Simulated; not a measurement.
# C3H5Si radical: a spread of methods and bases, part 2 of 2

Gaussian basis; the settings change from run to run. The steps go on from the part before.

## (7) BHLYP/def2-TZVPD

The input, in.yaml:

```yaml
crystal:
  periodic: [false, false, false]
  atoms:
    - {symbol: C, position_ang: [2.756546, -1.240332, -0.105396]}
    - {symbol: C, position_ang: [1.806426, -0.490478, -0.179919]}
    - {symbol: Si, position_ang: [0.339736, 0.606666, -0.275382]}
    - {symbol: C, position_ang: [-1.172337, -0.299819, 0.326431]}
    - {symbol: H, position_ang: [0.189986, 1.029037, -1.691016]}
    - {symbol: H, position_ang: [0.621777, 1.802411, 0.558602]}
    - {symbol: H, position_ang: [-2.049660, 0.349273, 0.270370]}
    - {symbol: H, position_ang: [-1.359500, -1.185482, -0.283880]}
    - {symbol: H, position_ang: [-1.044474, -0.617475, 1.363089]}
basis:
  gaussian: {orbitals: def2-TZVPD}
magnetization: {spin_polarized: true, initial_magnetization: 1}
hamiltonian: {xc: {name: BHLYP}}
output: {forces: true}
```

Command:

```console
$ dft run in.yaml --threads 4 --pin off --events-out ev --progress --plain --max-ram 10444MiB
```

The log of the run, cut to the lines that bear on the results:

```text
Functional definition: BHLYP
  name "BHLYP"
  cite "Becke, J. Chem. Phys. 98, 1372 (1993) doi:10.1063/1.464304"
  cite "Becke, Phys. Rev. A 38, 3098 (1988) doi:10.1103/PhysRevA.38.3098"
  cite "Lee, Yang & Parr, Phys. Rev. B 37, 785 (1988) doi:10.1103/PhysRevB.37.785"
[...]
1255 factors; their error is unknown
[...]
mean field -11064.95674854 eV, -406.6296604116 hartree, gradient 2.6e-5 eV, S^2 0.792141; 4 other end points of the search recorded, 0 dependent functions left out
[...]
reference -11064.95693885 eV, -406.6296674057 hartree; 19, 18 occupied and 180, 181 virtual orbitals, 1255 factors
Total energy: -11064.95693885 eV, -406.6296674057 hartree
Atom 0 at     2.756546    -1.240332    -0.105396 Å, force    -0.947292     0.754363    -0.076266 eV/Å
Atom 1 at     1.806426    -0.490478    -0.179919 Å, force     0.928732    -0.741597     0.075588 eV/Å
Atom 2 at     0.339736     0.606666    -0.275382 Å, force    -0.006551     0.213366    -0.072330 eV/Å
Atom 3 at    -1.172337    -0.299819     0.326431 Å, force    -0.125706    -0.060624     0.045197 eV/Å
Atom 4 at     0.189986     1.029037    -1.691016 Å, force     0.017696    -0.071645     0.249381 eV/Å
Atom 5 at     0.621777     1.802411     0.558602 Å, force    -0.058091    -0.207784    -0.145736 eV/Å
Atom 6 at    -2.049660     0.349273     0.270370 Å, force     0.205840    -0.174730     0.021103 eV/Å
Atom 7 at    -1.359500    -1.185482    -0.283880 Å, force     0.032375     0.215869     0.158660 eV/Å
Atom 8 at    -1.044474    -0.617475     1.363089 Å, force    -0.047003     0.072782    -0.255598 eV/Å
Dipole moment:    -0.257426     0.011809     0.045415 e Å
```

Wall time 9 s (4 threads of AMD EPYC 7B13, shared host); peak memory 0.76 GiB.

Largest force 1.213 eV/Å, dipole 1.26 D, ⟨S²⟩ 0.792.

## (8) B97M-V/def2-mTZVPP

Set apart from the defaults: atoms shaken by 0.15 Å, finite nuclei.

The input, in.yaml:

```yaml
crystal:
  periodic: [false, false, false]
  atoms:
    - {symbol: C, position_ang: [2.681558, -1.462674, -0.354643]}
    - {symbol: C, position_ang: [2.088595, -0.752707, -0.022003]}
    - {symbol: Si, position_ang: [0.562799, 0.553525, -0.294084]}
    - {symbol: C, position_ang: [-1.266424, -0.302984, 0.168682]}
    - {symbol: H, position_ang: [0.085062, 1.141273, -1.711709]}
    - {symbol: H, position_ang: [0.842171, 1.989093, 0.536702]}
    - {symbol: H, position_ang: [-2.485232, 0.307071, 0.141967]}
    - {symbol: H, position_ang: [-1.221380, -1.336240, -0.400647]}
    - {symbol: H, position_ang: [-1.099462, -0.578199, 1.360437]}
basis:
  gaussian: {orbitals: def2-mTZVPP, nuclear_model: gaussian}
magnetization: {spin_polarized: true, initial_magnetization: 1}
hamiltonian: {xc: {name: B97M-V}}
```

Same command.

The log of the run, cut to the lines that bear on the results:

```text
Functional definition: B97M-V
  name "B97M-V"
  cite "Mardirossian & Head-Gordon, J. Chem. Phys. 142, 074111 (2015) doi:10.1063/1.4907719"
  cite "Becke, J. Chem. Phys. 107, 8554 (1997) doi:10.1063/1.475007"
  cite "Vydrov & Van Voorhis, J. Chem. Phys. 133, 244103 (2010) doi:10.1063/1.3521275"
  # Of w^i u^j: cxij and so on, Table III.
[...]
  gx(w, u) = cx00 + cx01*u + cx02*u^2 + (cx10 + cx11*u)*w
  gss(w, u) = css00 + css02*u^2 + css10*w + (css32*w^3 + css42*w^4)*u^2
  gos(w, u) = cos00 + cos01*u + cos03*u^3 + cos10*w + cos32*w^3*u^2
[...]
      + integral(e_c_pw_mod_opposite_spin*gos(b97_w_opposite, b97_u_opposite)) + vv10(b, c)
1086 factors; their error is unknown
[...]
mean field -11057.36389757 eV, -406.3506282854 hartree, gradient 2.0e-5 eV, S^2 0.763717; 1 other end points of the search recorded, 0 dependent functions left out
reference -11057.36395831 eV, -406.3506305173 hartree; 19, 18 occupied and 90, 91 virtual orbitals, 1086 factors
Total energy: -11057.36395831 eV, -406.3506305173 hartree
```

Wall time 3.9 s (4 threads of AMD EPYC 7B13, shared host); peak memory 0.31 GiB.

⟨S²⟩ 0.764.

## (9) PBE/def2-SVP

Set apart from the defaults: D4 dispersion, high accuracy.

The input, in.yaml:

```yaml
crystal:
  periodic: [false, false, false]
  atoms:
    - {symbol: C, position_ang: [2.756546, -1.240332, -0.105396]}
    - {symbol: C, position_ang: [1.806426, -0.490478, -0.179919]}
    - {symbol: Si, position_ang: [0.339736, 0.606666, -0.275382]}
    - {symbol: C, position_ang: [-1.172337, -0.299819, 0.326431]}
    - {symbol: H, position_ang: [0.189986, 1.029037, -1.691016]}
    - {symbol: H, position_ang: [0.621777, 1.802411, 0.558602]}
    - {symbol: H, position_ang: [-2.049660, 0.349273, 0.270370]}
    - {symbol: H, position_ang: [-1.359500, -1.185482, -0.283880]}
    - {symbol: H, position_ang: [-1.044474, -0.617475, 1.363089]}
basis:
  gaussian: {orbitals: def2-SVP}
magnetization: {spin_polarized: true, initial_magnetization: 1}
hamiltonian: {xc: {name: PBE}, dispersion: d4}
accuracy: high
output: {forces: true}
```

Same command.

The log of the run, cut to the lines that bear on the results:

```text
Functional definition: PBE
  name "PBE"
  cite "Perdew, Burke & Ernzerhof, Phys. Rev. Lett. 77, 3865 (1996) doi:10.1103/PhysRevLett.77.3865"
  parent pbe
[...]
1939 factors; integrals over basis functions are off by at most 3.7e-9 eV
[...]
mean field -11051.90330583 eV, -406.1499552400 hartree, gradient 2.1e-8 eV, S^2 0.771625; 6 other end points of the search recorded, 0 dependent functions left out
[...]
reference -11051.90330924 eV, -406.1499553656 hartree; 19, 18 occupied and 66, 67 virtual orbitals, 1939 factors
Total energy: -11052.07265541 eV, -406.1561787223 hartree
Atom 0 at     2.756546    -1.240332    -0.105396 Å, force     1.848282    -1.461990     0.146326 eV/Å
Atom 1 at     1.806426    -0.490478    -0.179919 Å, force    -1.566865     1.255445    -0.129090 eV/Å
Atom 2 at     0.339736     0.606666    -0.275382 Å, force     0.057634    -0.013856    -0.006628 eV/Å
Atom 3 at    -1.172337    -0.299819     0.326431 Å, force     0.131394     0.098620    -0.058832 eV/Å
Atom 4 at     0.189986     1.029037    -1.691016 Å, force    -0.047785     0.114117    -0.328229 eV/Å
Atom 5 at     0.621777     1.802411     0.558602 Å, force     0.051416     0.291275     0.188012 eV/Å
Atom 6 at    -2.049660     0.349273     0.270370 Å, force    -0.444533     0.324082    -0.026553 eV/Å
Atom 7 at    -1.359500    -1.185482    -0.283880 Å, force    -0.094194    -0.447039    -0.308035 eV/Å
Atom 8 at    -1.044474    -0.617475     1.363089 Å, force     0.064652    -0.160652     0.523029 eV/Å
Dipole moment:    -0.293067     0.015789     0.050934 e Å
```

It took 3.4 s on 4 threads of AMD EPYC 7B13, shared host; peak memory 0.29 GiB.

Largest force 2.361 eV/Å, dipole 1.43 D, ⟨S²⟩ 0.772.

## (10) SPW92/STO-3G

This run has a grid of angular degree 47.

Edit in.yaml of step 9 so:

```diff
@@ -13,6 +13,5 @@
 basis:
-  gaussian: {orbitals: def2-SVP}
+  gaussian: {orbitals: STO-3G, final_grid: {core_spheres: 20, valence_spheres: 16, degree: 47}}
 magnetization: {spin_polarized: true, initial_magnetization: 1}
-hamiltonian: {xc: {name: PBE}, dispersion: d4}
-accuracy: high
+hamiltonian: {xc: {name: SPW92}}
 output: {forces: true}
```

Launched as before.

The log of the run, cut to the lines that bear on the results:

```text
Functional definition: SPW92
  name "SPW92"
  cite "Dirac, Proc. Camb. Phil. Soc. 26, 376 (1930) doi:10.1017/S0305004100016108"
  cite "Slater, Phys. Rev. 81, 385 (1951) doi:10.1103/PhysRev.81.385"
  cite "Perdew & Wang, Phys. Rev. B 45, 13244 (1992) doi:10.1103/PhysRevB.45.13244"
[...]
368 factors; integrals over basis functions are off by at most 4.7e-5 eV
[...]
mean field -10872.31624636 eV, -399.5502525331 hartree, gradient 3.4e-5 eV, S^2 0.766983; 4 other end points of the search recorded, 0 dependent functions left out
[...]
reference -10872.31626814 eV, -399.5502533334 hartree; 19, 18 occupied and 10, 11 virtual orbitals, 368 factors
Total energy: -10872.31626814 eV, -399.5502533334 hartree
Atom 0 at     2.756546    -1.240332    -0.105396 Å, force     1.314396    -1.016117     0.096224 eV/Å
Atom 1 at     1.806426    -0.490478    -0.179919 Å, force    -1.671696     1.253246    -0.109056 eV/Å
Atom 2 at     0.339736     0.606666    -0.275382 Å, force     0.501098     0.581901    -0.296380 eV/Å
Atom 3 at    -1.172337    -0.299819     0.326431 Å, force     0.233010     0.159756    -0.099318 eV/Å
Atom 4 at     0.189986     1.029037    -1.691016 Å, force     0.039820    -0.222068     0.714758 eV/Å
Atom 5 at     0.621777     1.802411     0.558602 Å, force    -0.174816    -0.607009    -0.404022 eV/Å
Atom 6 at    -2.049660     0.349273     0.270370 Å, force    -0.191194     0.124088    -0.006077 eV/Å
Atom 7 at    -1.359500    -1.185482    -0.283880 Å, force    -0.058633    -0.197071    -0.122730 eV/Å
Atom 8 at    -1.044474    -0.617475     1.363089 Å, force     0.008015    -0.076728     0.226601 eV/Å
Dipole moment:    -0.257914     0.114197     0.010314 e Å
```

Wall time 0.55 s (4 threads of AMD EPYC 7B13, shared host).

Largest force 2.092 eV/Å, dipole 1.36 D, ⟨S²⟩ 0.767.

## (11) The runs in one table

```
             level  charge  multiplicity  geometry  functions  energy (eV)    time
  B3LYP/def2-TZVPD      -1             1   relaxed        199   -11070.830   1.9 s
 PBE0-DH/6-31++G**       0             2   relaxed        110   -11057.034     6 s
   B97M-V/def2-SVP       0             2   relaxed         85   -11058.413   4.9 s
     SVWN5/cc-pVDZ       0             2   relaxed         85   -11019.021  0.35 s
     wB97X/cc-pVDZ       0             2    scaled         85   -11062.288    14 s
  BHLYP/def2-TZVPD       0             2   relaxed        199   -11064.957     9 s
B97M-V/def2-mTZVPP       0             2    shaken        109   -11057.364   3.9 s
      PBE/def2-SVP       0             2   relaxed         85   -11052.073   3.4 s
      SPW92/STO-3G       0             2   relaxed         29   -10872.316  0.55 s
```

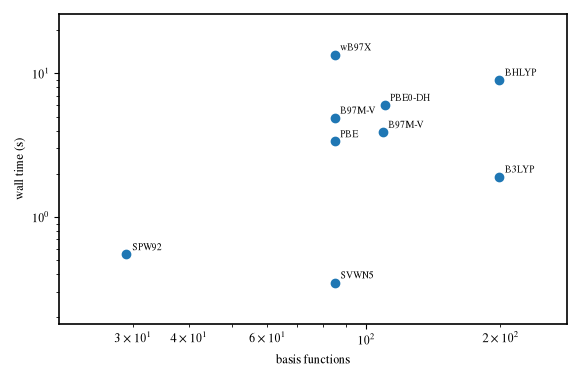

Wall time against the number of basis functions (shared host).

## (12) Outcome

The summary covers parts 1 to 2.

```
                                         quantity                  value
                                             runs                      9
                                         quickest  SVWN5/cc-pVDZ, 0.35 s
                                          slowest    wB97X/cc-pVDZ, 14 s
spread of total energies, same state and geometry               192.6 eV
                  dipole, same state and geometry         1.26 to 1.67 D
```

What this shows: Run time spans a factor of 39, from SVWN5/cc-pVDZ to wB97X/cc-pVDZ. The jobs differ in tasks and options as well as level. Total energies at one charge and spin differ by 193 eV between levels, so only differences within one level mean anything. Some of these runs are scalar-relativistic and others not, which shifts the totals of all-electron atoms past neon by several eV an atom and more; core potentials, where a basis has them, take the core out of the total altogether. At the PBE0-D4/def2-TZVP geometry and in the same state, the sound runs without point charges leave forces up to 2.36 eV/Å (PBE/def2-SVP). At that geometry and state the dipole changes by 33 % between the lowest and highest value.
